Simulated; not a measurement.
**CdAu: vibrations against volume**

Aim: for CdAu, find the equilibrium cell, relax to small forces and stress and follow the modes with volume.

The COD cell was measured well above room temperature, so it is larger than a cold one.

Method: DFT LDA, scalar-relativistic, plane waves, PAW.

## (1) The starting structure

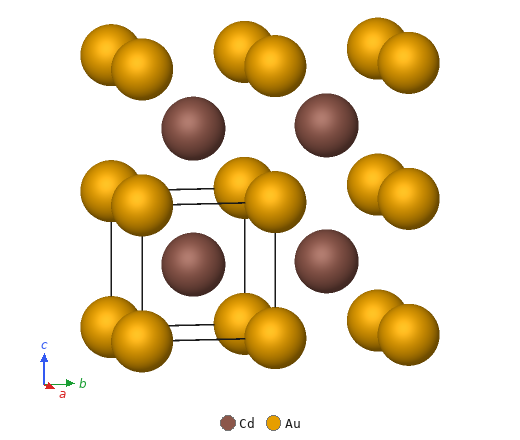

Start, viewed slightly off an axis; cadmium brown, gold amber. 1×2×2 cells are drawn. Atoms on the faces are drawn again on the opposite ones.

As a file:

```
Cd Au
1.0
     3.34000    0.00000    0.00000
     0.00000    3.34000    0.00000
     0.00000    0.00000    3.34000
Cd Au
1 1
Direct
  0.50000 0.50000 0.50000
  0.00000 0.00000 0.00000
```

Source of the structure: the Crystallography Open Database.

## (2) Quick check of gap, pressure and forces

Contents of input.yaml:

```yaml
crystal:
  lattice:
    - [3.34, 0.0, 0.0]
    - [0.0, 3.34, 0.0]
    - [0.0, 0.0, 3.34]
  atoms:
    - { symbol: Cd, position: [0.5, 0.5, 0.5] }
    - { symbol: Au, position: [0.0, 0.0, 0.0] }
basis:
  ecutwfc: 420
kpoints:
  mp_grid: { grid: [6, 6, 6] }
hamiltonian:
  xc: lda
scf:
  occupations: { method: gaussian, width: 0.1 }
output:
  forces: true
  stress: true
  eigenvalues: true
```

Launch:

```bash
> dft run input.yaml --threads 1 --pin off --max-ram 3072MiB --backend cpu --events-out ev --progress --plain --runs-dir out
```

What it wrote, cut to the lines that bear on the results:

```text
[...]
SCF converged after 6 iterations
Free energy (F): -20983.136627 eV
[...]
E sigma→0 (E₀):  -20983.133445 eV
Entropy (-TS):   -0.006365 eV (-3.182 meV/atom)
Fermi energy:    17.707031 eV
[...]
--- Forces (eV/Å), atoms counted from 1 ---
  atom   1  Cd     0.00000000    -0.00000000     0.00000000
  atom   2  Au    -0.00000000    -0.00000000     0.00000000
[...]
--- Stress (GPa, compression-positive) ---
       -6.018850       0.000000       0.000000
        0.000000      -6.018850       0.000000
        0.000000       0.000000      -6.018850
  P = ⅓ Tr σ = -6.0188 GPa (-60.188 kbar)
--- Band table (eV; the first three rows and the last of 20) ---
  k-point 0: bands = ["-88.3055", "-84.8896", "-46.0222", "-46.0222", "-46.0222", "-39.6091", "-39.6091", "-39.6091", "8.0189", "8.2986", "8.2986", "9.0230", "9.0230", "9.0230", "12.7820", "12.7820", "14.0688", "14.0688", "14.0688", "22.3803", "22.3803", "22.3803", "25.5660", "29.5454"]
[...]
```

Run time: 1.4 s. Hardware: 1 thread of Arm Neoverse V1, shared host; peak memory 0.28 GiB.

From the probe: pressure -6.0 GPa, largest force 0.00 eV/Å, gap on this mesh none (metal). The gap decides the next run's mesh: 12×12×12 points.

## (3) The relaxation

Edit input.yaml of step 2 so:

```diff
@@ -11,3 +11,3 @@
 kpoints:
-  mp_grid: { grid: [6, 6, 6] }
+  mp_grid: { grid: [12, 12, 12] }
 hamiltonian:
@@ -20 +20,10 @@
   eigenvalues: true
+  write_density: true
+  write_potential: true
+  elf: true
+  volumetric_format: npy
+relax:
+  adjacent_minimum: "off"
+  f_tol: 0.005
+  max_steps: 80
+  cell: { stress_tol: 0.05 }
```

Launch:

```bash
> dft run input.yaml --threads 1 --pin off --max-ram 3072MiB --backend cpu --events-out ev --progress --plain --runs-dir out
```

What it wrote:

```text
Warning: RAYON_NUM_THREADS=1 ignored (pool sized by the plan → 1); use --threads N
Engine: dft, aarch64-unknown-linux-gnu
Pseudopotentials: kind: paw
Pseudopotential: Cd, paw, valence charge 20, recommended cutoff 420 eV (normal), Cd.paw
Pseudopotential: Au, paw, valence charge 19, recommended cutoff 420 eV (normal), Au.paw
Functional definition: SPW92
  exchange = slater_x
  correlation = pw_c
Crystal: 2 atoms, lattice volume = 37.260 Å³
Basis set: ecut = 420 eV, 739 PW (Γ)
Bands: 24, of which v1, the nominal top of the filled ones, is band 20 counted from 1 (19 counted from 0)
Symmetry: 48 space group operations
Space group: Pm-3m (ITA 221), of the structure as read, at distance tolerance 3.3e-5 Å
k-points: 84 of 1728
Non-local potential: Cd, projectors of the file, l = 0: 3, l = 1: 2, l = 2: 2, l = 3: 1
Non-local potential: Au, projectors of the file, l = 0: 3, l = 1: 2, l = 2: 2, l = 3: 1
PAW form: soft (Blöchl's): semilocal exchange-correlation on the pseudo side does not see the compensation charge
PAW frozen core: Cd, regenerated for the run's functional, and the local potential with it (the file was generated under x = pbe(κ = 0.804, μ = 0.2195149727645171), c = pbe(β = 0.06672455060314922))
PAW frozen core: Au, regenerated for the run's functional, and the local potential with it (the file was generated under x = pbe(κ = 0.804, μ = 0.2195149727645171), c = pbe(β = 0.06672455060314922))
PAW one-centre angular grid: Cd, 590 points (default); XC on 64 Gauss nodes
PAW one-centre angular grid: Au, 590 points (default); XC on 64 Gauss nodes
Initial density: superposition of atomic densities (neutral atoms: chi_scale 0, normalization atom), corrected by the library's trained network
Initial wavefunctions: pseudopotential atomic-orbital guess
Functional: x = slater, c = lda
SCF iter   1: F=—  HF=-20983.182009 eV  |F-HF|=—  |Δ(HF+E_count)|=         —  Δρ=8.84e-3  dr2=1.71e-2  ethr=1.77e-3  ⟨swp⟩=5.5  Hψ=7829  notcnv=0
preconditioner: auto → Kerker (q_TF=auto, 2.749 Å⁻¹)  [metal: Δε(μ)=0.133 eV  Ē_g=12.635 eV  σ=0.100 eV  W_gap=0.50  n_scr=18 (ndim 8)  ℏωp=29.2 eV  f_vac=0.000  D(μ)=0.55/eV (n_scr^D=0)]
SCF iter   2: F=—  HF=-20983.177743 eV  |F-HF|=—  |Δ(HF+E_count)|=   4.27e-3  Δρ=3.48e-3  dr2=2.11e-3  ethr=4.39e-5  ⟨swp⟩=2.2  Hψ=3625  notcnv=0  defer=1
SCF iter   3: F=—  HF=-20983.177208 eV  |F-HF|=—  |Δ(HF+E_count)|=   5.35e-4  Δρ=1.03e-3  dr2=1.55e-4  ethr=5.40e-6  ⟨swp⟩=2.0  Hψ=2415  notcnv=0  defer=2
SCF iter   4: F=—  HF=-20983.177190 eV  |F-HF|=—  |Δ(HF+E_count)|=   1.78e-5  Δρ=1.46e-4  dr2=9.88e-6  ethr=3.97e-7  ⟨swp⟩=2.8  Hψ=3133  notcnv=0  defer=2
SCF iter   5: F=—  HF=-20983.177199 eV  |F-HF|=—  |Δ(HF+E_count)|=   8.94e-6  Δρ=4.55e-5  dr2=7.84e-7  ethr=2.53e-8  ⟨swp⟩=2.1  Hψ=2569  notcnv=0  defer=2
SCF iter   6: F=-20983.177199 eV  HF=-20983.177199 eV  |F-HF|=4.13e-8  |Δ(HF+E_count)|=   2.24e-7  Δρ=1.34e-5  dr2=5.25e-8  ethr=2.56e-10  ⟨swp⟩=9.2  Hψ=12724  notcnv=0
SCF 1 converged in 6 iterations: F = -20983.177199 eV  dr2 = 5.25e-8
relax step   1: F+E_penalty+E_count = -20983.17719870 eV  Δ(F+E_penalty+E_count) = +0.000e0 eV  max|allowed force component| = 5.575e-29 eV/Å  Δτ_max = 0.0000 Å  P = -6.174 GPa  Ω = 37.260 Å³  (6 SCF iters, dr2 threshold 1.00e-7 eV, accepted)
Crystal: 2 atoms, lattice volume = 32.510 Å³
Basis set: ecut = 420 eV, 619 PW (Γ)
Initial density: handed on by an earlier stage of this run
Initial wavefunctions: those handed on with the density
iter 1 solved again at ethr=3.21e-4 eV; its pass at ethr=3.10e-3 eV (dr2=1.25e-1 eV) is discarded
SCF iter   1: F=—  HF=-20983.147569 eV  |F-HF|=—  |Δ(HF+E_count)|=         —  Δρ=1.53e-2  dr2=1.25e-1  ethr=3.21e-4  ⟨swp⟩=1.0  Hψ=10166  notcnv=0
preconditioner: auto → Kerker (q_TF=auto, 2.812 Å⁻¹)  [metal: Δε(μ)=0.119 eV  Ē_g=13.828 eV  σ=0.100 eV  W_gap=0.48  n_scr=18 (ndim 8)  ℏωp=31.2 eV  f_vac=0.000  D(μ)=0.32/eV (n_scr^D=0)]
SCF iter   2: F=—  HF=-20983.118126 eV  |F-HF|=—  |Δ(HF+E_count)|=   2.94e-2  Δρ=7.30e-3  dr2=2.63e-2  ethr=3.20e-4  ⟨swp⟩=2.0  Hψ=2610  notcnv=0
SCF iter   3: F=—  HF=-20983.110182 eV  |F-HF|=—  |Δ(HF+E_count)|=   7.94e-3  Δρ=2.39e-3  dr2=1.83e-3  ethr=6.74e-5  ⟨swp⟩=1.4  Hψ=2673  notcnv=0
SCF iter   4: F=—  HF=-20983.109673 eV  |F-HF|=—  |Δ(HF+E_count)|=   5.09e-4  Δρ=5.16e-4  dr2=5.86e-5  ethr=4.70e-6  ⟨swp⟩=2.1  Hψ=3556  notcnv=0
SCF iter   5: F=—  HF=-20983.109654 eV  |F-HF|=—  |Δ(HF+E_count)|=   1.91e-5  Δρ=1.52e-4  dr2=8.70e-6  ethr=1.50e-7  ⟨swp⟩=2.0  Hψ=3059  notcnv=0
SCF iter   6: F=—  HF=-20983.109651 eV  |F-HF|=—  |Δ(HF+E_count)|=   2.44e-6  Δρ=4.75e-5  dr2=5.76e-7  ethr=2.23e-8  ⟨swp⟩=2.2  Hψ=3024  notcnv=0
SCF iter   7: F=-20983.109651 eV  HF=-20983.109651 eV  |F-HF|=2.66e-8  |Δ(HF+E_count)|=   1.06e-7  Δρ=1.05e-5  dr2=4.05e-8  ethr=5.13e-10  ⟨swp⟩=10.2  Hψ=13025  notcnv=0
SCF 2 converged in 7 iterations: F = -20983.109651 eV  dr2 = 4.05e-8
relax step   2: F+E_penalty+E_count = -20983.10965127 eV  Δ(F+E_penalty+E_count) = +6.755e-2 eV  max|allowed force component| = 8.415e-30 eV/Å  Δτ_max = 0.0000 Å  P = +13.757 GPa  Ω = 32.510 Å³  energy of the carried Pulay correction = +1.131e-3 eV  (7 SCF iters, dr2 threshold 2.00e-7 eV, rejected (line search))
Crystal: 2 atoms, lattice volume = 35.647 Å³
iter 1 solved again at ethr=1.61e-4 eV; its pass at ethr=3.10e-3 eV (dr2=6.26e-2 eV) is discarded
SCF iter   1: F=—  HF=-20983.236097 eV  |F-HF|=—  |Δ(HF+E_count)|=         —  Δρ=1.01e-2  dr2=6.41e-2  ethr=1.61e-4  ⟨swp⟩=1.0  Hψ=10392  notcnv=0
preconditioner: auto → Kerker (q_TF=auto, 2.769 Å⁻¹)  [metal: Δε(μ)=0.028 eV  Ē_g=13.067 eV  σ=0.100 eV  W_gap=0.16  n_scr=18 (ndim 8)  ℏωp=29.8 eV  f_vac=0.000  D(μ)=0.50/eV (n_scr^D=0)]
SCF iter   2: F=—  HF=-20983.221169 eV  |F-HF|=—  |Δ(HF+E_count)|=   1.49e-2  Δρ=5.03e-3  dr2=1.46e-2  ethr=1.61e-4  ⟨swp⟩=1.6  Hψ=2131  notcnv=0
SCF iter   3: F=—  HF=-20983.216767 eV  |F-HF|=—  |Δ(HF+E_count)|=   4.40e-3  Δρ=1.65e-3  dr2=9.90e-4  ethr=3.73e-5  ⟨swp⟩=2.0  Hψ=2469  notcnv=0
SCF iter   4: F=—  HF=-20983.216475 eV  |F-HF|=—  |Δ(HF+E_count)|=   2.91e-4  Δρ=3.36e-4  dr2=3.38e-5  ethr=2.54e-6  ⟨swp⟩=2.1  Hψ=3324  notcnv=0
SCF iter   5: F=—  HF=-20983.216472 eV  |F-HF|=—  |Δ(HF+E_count)|=   3.87e-6  Δρ=1.16e-4  dr2=5.19e-6  ethr=8.66e-8  ⟨swp⟩=2.0  Hψ=3049  notcnv=0
SCF iter   6: F=—  HF=-20983.216471 eV  |F-HF|=—  |Δ(HF+E_count)|=   6.80e-7  Δρ=3.22e-5  dr2=2.39e-7  ethr=1.33e-8  ⟨swp⟩=2.2  Hψ=3111  notcnv=0
SCF iter   7: F=—  HF=-20983.216461 eV  |F-HF|=—  |Δ(HF+E_count)|=   9.95e-6  Δρ=5.43e-6  dr2=9.57e-9  ethr=6.14e-10  ⟨swp⟩=2.5  Hψ=3432  notcnv=0
SCF iter   8: F=—  HF=-20983.216461 eV  |F-HF|=—  |Δ(HF+E_count)|=  3.27e-11  Δρ=6.85e-7  dr2=7.31e-11  ethr=2.45e-11  ⟨swp⟩=2.0  Hψ=2413  notcnv=0
SCF iter   9: F=-20983.216461 eV  HF=-20983.216461 eV  |F-HF|=3.64e-12  |Δ(HF+E_count)|=  2.55e-11  Δρ=1.71e-7  dr2=9.71e-12  ethr=1.00e-12  ⟨swp⟩=6.3  Hψ=8705  notcnv=0
SCF 3 converged in 9 iterations: F = -20983.216461 eV  dr2 = 9.71e-12
relax step   3: F+E_penalty+E_count = -20983.21646099 eV  Δ(F+E_penalty+E_count) = -3.926e-2 eV  max|allowed force component| = 1.006e-29 eV/Å  Δτ_max = 0.0000 Å  P = -1.300 GPa  Ω = 35.647 Å³  energy of the carried Pulay correction = +3.675e-4 eV  (9 SCF iters, accepted)
Crystal: 2 atoms, lattice volume = 35.240 Å³
iter 1 solved again at ethr=2.36e-6 eV; its pass at ethr=3.10e-3 eV (dr2=9.19e-4 eV) is discarded
SCF iter   1: F=—  HF=-20983.218304 eV  |F-HF|=—  |Δ(HF+E_count)|=         —  Δρ=1.30e-3  dr2=1.03e-3  ethr=2.36e-6  ⟨swp⟩=2.2  Hψ=9917  notcnv=0
preconditioner: auto → Kerker (q_TF=auto, 2.775 Å⁻¹)  [metal: Δε(μ)=0.047 eV  Ē_g=13.135 eV  σ=0.100 eV  W_gap=0.26  n_scr=18 (ndim 8)  ℏωp=30.0 eV  f_vac=0.000  D(μ)=0.46/eV (n_scr^D=0)]
SCF iter   2: F=—  HF=-20983.218072 eV  |F-HF|=—  |Δ(HF+E_count)|=   2.32e-4  Δρ=6.19e-4  dr2=2.15e-4  ethr=2.36e-6  ⟨swp⟩=2.0  Hψ=2280  notcnv=0
SCF iter   3: F=—  HF=-20983.218002 eV  |F-HF|=—  |Δ(HF+E_count)|=   7.06e-5  Δρ=2.06e-4  dr2=1.74e-5  ethr=5.51e-7  ⟨swp⟩=2.0  Hψ=2378  notcnv=0
SCF iter   4: F=—  HF=-20983.217991 eV  |F-HF|=—  |Δ(HF+E_count)|=   1.07e-5  Δρ=5.35e-5  dr2=6.82e-7  ethr=4.46e-8  ⟨swp⟩=2.0  Hψ=3592  notcnv=0
SCF iter   5: F=-20983.217991 eV  HF=-20983.217991 eV  |F-HF|=7.73e-8  |Δ(HF+E_count)|=   2.18e-7  Δρ=1.57e-5  dr2=1.02e-7  ethr=5.13e-10  ⟨swp⟩=8.2  Hψ=12833  notcnv=0
SCF 4 converged in 5 iterations: F = -20983.217991 eV  dr2 = 1.02e-7
relax step   4: F+E_penalty+E_count = -20983.21799082 eV  Δ(F+E_penalty+E_count) = -1.530e-3 eV  max|allowed force component| = 6.245e-29 eV/Å  Δτ_max = 0.0000 Å  P = +0.189 GPa  Ω = 35.240 Å³  energy of the carried Pulay correction = +4.628e-4 eV  (5 SCF iters, dr2 threshold 2.00e-7 eV, accepted)
Crystal: 2 atoms, lattice volume = 35.289 Å³
iter 1 solved again at ethr=2.97e-8 eV; its pass at ethr=3.10e-3 eV (dr2=1.16e-5 eV) is discarded
SCF iter   1: F=—  HF=-20983.218013 eV  |F-HF|=—  |Δ(HF+E_count)|=         —  Δρ=1.56e-4  dr2=1.40e-5  ethr=2.97e-8  ⟨swp⟩=2.1  Hψ=9751  notcnv=0
preconditioner: auto → Kerker (q_TF=auto, 2.774 Å⁻¹)  [metal: Δε(μ)=0.045 eV  Ē_g=13.127 eV  σ=0.100 eV  W_gap=0.25  n_scr=18 (ndim 8)  ℏωp=30.0 eV  f_vac=0.000  D(μ)=0.47/eV (n_scr^D=0)]
SCF iter   2: F=—  HF=-20983.218009 eV  |F-HF|=—  |Δ(HF+E_count)|=   3.27e-6  Δρ=7.52e-5  dr2=2.86e-6  ethr=2.97e-8  ⟨swp⟩=2.0  Hψ=2307  notcnv=0
SCF iter   3: F=—  HF=-20983.218009 eV  |F-HF|=—  |Δ(HF+E_count)|=   8.50e-7  Δρ=2.36e-5  dr2=1.97e-7  ethr=7.32e-9  ⟨swp⟩=2.0  Hψ=2397  notcnv=0
SCF iter   4: F=-20983.218009 eV  HF=-20983.218009 eV  |F-HF|=3.58e-9  |Δ(HF+E_count)|=   5.15e-8  Δρ=5.40e-6  dr2=6.92e-9  ethr=2.29e-10  ⟨swp⟩=7.1  Hψ=10505  notcnv=0
SCF 5 converged in 4 iterations: F = -20983.218009 eV  dr2 = 6.92e-9
relax step   5: F+E_penalty+E_count = -20983.21800855 eV  Δ(F+E_penalty+E_count) = -1.773e-5 eV  max|allowed force component| = 4.733e-30 eV/Å  Δτ_max = 0.0000 Å  P = +0.003 GPa  Ω = 35.289 Å³  energy of the carried Pulay correction = +4.512e-4 eV  (4 SCF iters, dr2 threshold 8.93e-8 eV, accepted)
Initial wavefunctions: pseudopotential atomic-orbital guess (no wavefunctions were taken with the density)
iter 1 solved again at ethr=2.69e-9 eV; its pass at ethr=3.10e-3 eV (dr2=1.05e-6 eV) is discarded
SCF iter   1: F=—  HF=-20983.217506 eV  |F-HF|=—  |Δ(HF+E_count)|=         —  Δρ=1.16e-4  dr2=7.38e-7  ethr=2.69e-9  ⟨swp⟩=4.4  Hψ=14441  notcnv=0
preconditioner: auto → Kerker (q_TF=auto, 2.774 Å⁻¹)  [metal: Δε(μ)=0.045 eV  Ē_g=13.126 eV  σ=0.100 eV  W_gap=0.25  n_scr=18 (ndim 8)  ℏωp=30.0 eV  f_vac=0.000  D(μ)=0.46/eV (n_scr^D=0)]
SCF iter   2: F=—  HF=-20983.217506 eV  |F-HF|=—  |Δ(HF+E_count)|=   1.64e-7  Δρ=5.78e-5  dr2=1.88e-7  ethr=1.89e-9  ⟨swp⟩=2.0  Hψ=2953  notcnv=0
SCF iter   3: F=—  HF=-20983.217506 eV  |F-HF|=—  |Δ(HF+E_count)|=   5.70e-9  Δρ=1.20e-5  dr2=1.33e-8  ethr=4.81e-10  ⟨swp⟩=3.0  Hψ=3299  notcnv=0
SCF iter   4: F=—  HF=-20983.217506 eV  |F-HF|=—  |Δ(HF+E_count)|=   2.67e-9  Δρ=1.30e-6  dr2=6.82e-10  ethr=3.42e-11  ⟨swp⟩=2.2  Hψ=2487  notcnv=0
SCF iter   5: F=—  HF=-20983.217506 eV  |F-HF|=—  |Δ(HF+E_count)|=  8.00e-11  Δρ=5.46e-7  dr2=7.25e-11  ethr=1.75e-12  ⟨swp⟩=2.4  Hψ=3063  notcnv=0
SCF iter   6: F=-20983.217506 eV  HF=-20983.217506 eV  |F-HF|=7.28e-12  |Δ(HF+E_count)|=  2.55e-11  Δρ=1.16e-7  dr2=5.11e-12  ethr=1.00e-12  ⟨swp⟩=5.0  Hψ=7983  notcnv=0
SCF 6 converged in 6 iterations: F = -20983.217506 eV  dr2 = 5.11e-12
relax step   6: F+E_penalty+E_count = -20983.21750586 eV  Δ(F+E_penalty+E_count) = +5.027e-4 eV  max|allowed force component| = 5.785e-30 eV/Å  Δτ_max = 0.0000 Å  P = +0.009 GPa  Ω = 35.289 Å³  stress off target by 8.57e-3 GPa  SCF on the basis re-selected at this cell (its energy is not comparable with the rows above)  (6 SCF iters)
basis re-selected at this cell: Δ(F+E_penalty+E_count) = +5.027e-4 eV, ΔP = +0.006 GPa vs the last step (what re-selecting the basis moved, of the pressure what is left beyond the Pulay correction that the steps carried, after the strain that the cell walked since its last selection, with what the two solves' SCF thresholds leave and, on support functions, any second-order correction that the steps lacked; it is no measure of the basis error at this ecutwfc). This SCF's stress stands 8.57e-3 GPa from its target on what of the cell is left free (relax.cell.stress_tol is 5.00e-2 GPa) and its largest allowed force component is 5.78e-30 eV/Å (relax.f_tol is 5.00e-3 eV/Å): within both
SCF converged after 6 iterations
Free energy (F): -20983.217506 eV
Harris-Foulkes:  -20983.217506 eV  (|F-HF|=7.28e-12)
Internal energy: -20983.215181 eV  (E = F + TS)
E sigma→0 (E₀):  -20983.216343 eV
Entropy (-TS):   -0.002325 eV (-1.162 meV/atom)
Fermi energy:    19.041323 eV
--- Per-component energies (eV) ---
  E_band       = -554.192122
  E_kinetic    = 1112.074977
  E_local      = -4351.001147  (includes V_loc(G=0)·N_el)
  E_nonlocal   = 120.486855
  E_hartree    = 1984.878629
  E_xc         = -403.990329
  E_vxc        = -498.700912  (∫ρ·V_xc dr)
  E_paw        = -13369.680763  (= ΣΔE_a)
  E_vpaw       = -906.810481  (= ΣTr[D̂ρ^β])
  E_aug_tail   = 0.001219  (compensation charges beyond the density's cutoff)
  E_ewald      = -6077.273908
  E_core_change = 1.289286  (= ΣΔE_core)
  E_smearing   = -0.002325  (= −TS)
  E_closure    = -0.000000  (closes the sum)
  Σ components = -20983.217506   (vs F -20983.217506, Δ=0.00e0)
--- Forces (eV/Å), atoms counted from 1 ---
  atom   1  Cd    -0.00000000     0.00000000     0.00000000
  atom   2  Au    -0.00000000    -0.00000000    -0.00000000
  max |Σ_I F_I| component: 1.37e-29 eV/Å
--- Stress (GPa, compression-positive) ---
        0.008566      -0.000000       0.000000
       -0.000000       0.008566      -0.000000
        0.000000      -0.000000       0.008566
  P = ⅓ Tr σ = 0.0086 GPa (0.086 kbar)
--- Band table (eV; the first three rows and the last of 84) ---
  k-point 0: bands = ["-87.1498", "-83.6949", "-44.8292", "-44.8292", "-44.8292", "-38.4593", "-38.4593", "-38.4593", "8.8344", "9.3420", "9.3420", "10.1830", "10.1830", "10.1830", "13.8854", "13.8854", "15.2865", "15.2865", "15.2865", "23.7595", "23.7595", "23.7595", "27.5277", "31.2967"]
  k-point 1: bands = ["-87.1498", "-83.6949", "-44.8299", "-44.8292", "-44.8292", "-38.4609", "-38.4592", "-38.4592", "8.9514", "9.3629", "9.3872", "10.1751", "10.1751", "10.1946", "13.8601", "13.9175", "15.1983", "15.1983", "15.2684", "22.8559", "23.9984", "23.9984", "28.1257", "31.2329"]
  k-point 2: bands = ["-87.1497", "-83.6948", "-44.8317", "-44.8290", "-44.8290", "-38.4654", "-38.4590", "-38.4590", "9.2786", "9.4214", "9.5305", "10.1537", "10.1537", "10.2266", "13.7894", "14.0046", "14.9717", "14.9717", "15.2187", "21.1582", "24.6755", "24.6755", "28.7769", "31.0553"]
  k-point 83: bands = ["-87.1484", "-83.6937", "-44.8376", "-44.8376", "-44.8376", "-38.4798", "-38.4798", "-38.4798", "9.6592", "9.6592", "9.6592", "10.6924", "10.6924", "12.9739", "12.9739", "12.9739", "15.7395", "15.7395", "20.9584", "21.2139", "23.0270", "23.0270", "23.0270", "24.5155"]
--- Relaxed structure (5 steps of the walk, 4 accepted, 1 SCFs on fresh bases) ---
  F+E_penalty+E_count = -20983.21750586 eV   max|allowed force component| = 5.785e-30 eV/Å   (the final SCF, on the basis selected at the relaxed cell)
  cell:  # Å, volume = 35.2895 Å³
    - [3.280060024497274, 5.256183806556831e-34, -5.095689644524561e-34]
    - [1.4043239177823594e-34, 3.280060024497274, -1.2839532962581572e-34]
    - [-1.885806403879168e-34, -1.2839532962581572e-34, 3.280060024497274]
  atoms:
    - { symbol: Cd, position: [0.5, 0.5, 0.5] }
    - { symbol: Au, position: [-1.7481268267525173e-47, 1.0925792667203227e-48, -1.0925792667203228e-47] }
```

It took 25 s on 1 thread of Arm Neoverse V1, shared host; peak memory 0.36 GiB.

Step by step:

| step | E - E(step 1) (eV/cell) | largest force component (eV/Å) | pressure (GPa) | volume (Å³) |
| --- | --- | --- | --- | --- |
| 1 | 0.0000 | 0.0000 | -6.17 | 37.26 |
| 2 | 0.0675 | 0.0000 | 13.76 | 32.51 |
| 3 | -0.0393 | 0.0000 | -1.30 | 35.65 |
| 4 | -0.0408 | 0.0000 | 0.19 | 35.24 |
| 5 | -0.0408 | 0.0000 | 0.00 | 35.29 |
| 6 | -0.0403 | 0.0000 | 0.01 | 35.29 |

Step 1 is the start. Step 6 repeats the geometry before it on a plane-wave basis chosen anew for that cell, so its energy need not be comparable with the rows above. Step 2 was tried and not accepted.

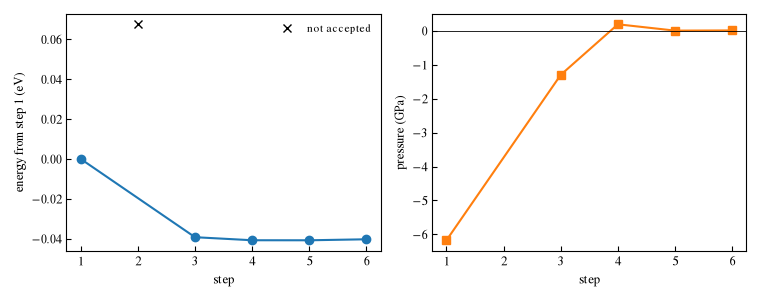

Energy and pressure along the relaxation.

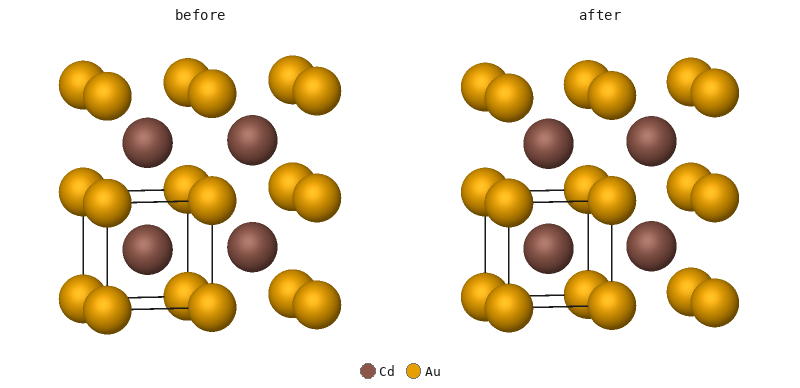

Before and after, at one scale. The change is too small to see at this scale.

|  | before | after | change |
| --- | --- | --- | --- |
| a (Å) | 3.340 | 3.280 | -1.8 % |
| b (Å) | 3.340 | 3.280 | -1.8 % |
| c (Å) | 3.340 | 3.280 | -1.8 % |
| volume (Å³/atom) | 18.63 | 17.64 | -5.3 % |
| shortest distance (Å) | 2.893 | 2.841 | -1.8 % |
| space group (0.01 Å) | Pm-3m | Pm-3m | same |

The run keeps the 48 symmetry operations of the start, so it could not have lowered the symmetry.

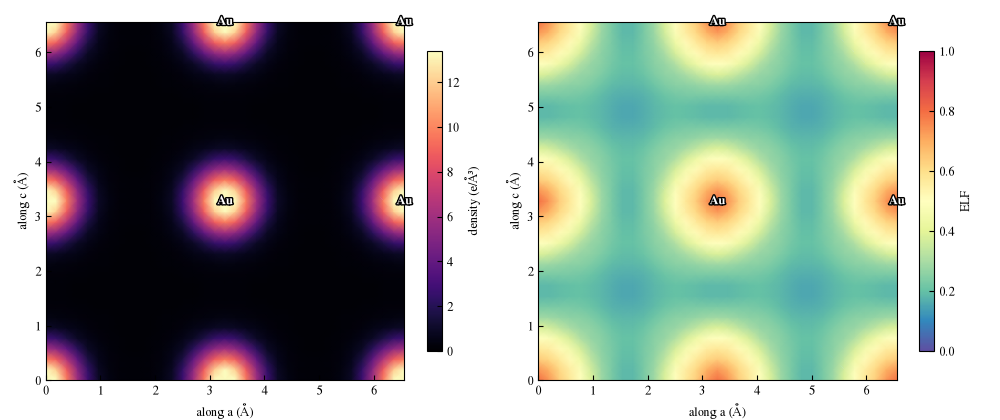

Density (left) and ELF (right) in a lattice plane of the grid's cell (edges 3.28 and 3.28 Å, at 0.000 of the third edge), which holds Au. Only atoms in the plane are labelled; the density scale stops at 13.39 e/Å³. Both are smooth fields of the valence electrons: close to the nuclei they are not physical.

[end of part 1 of 2]
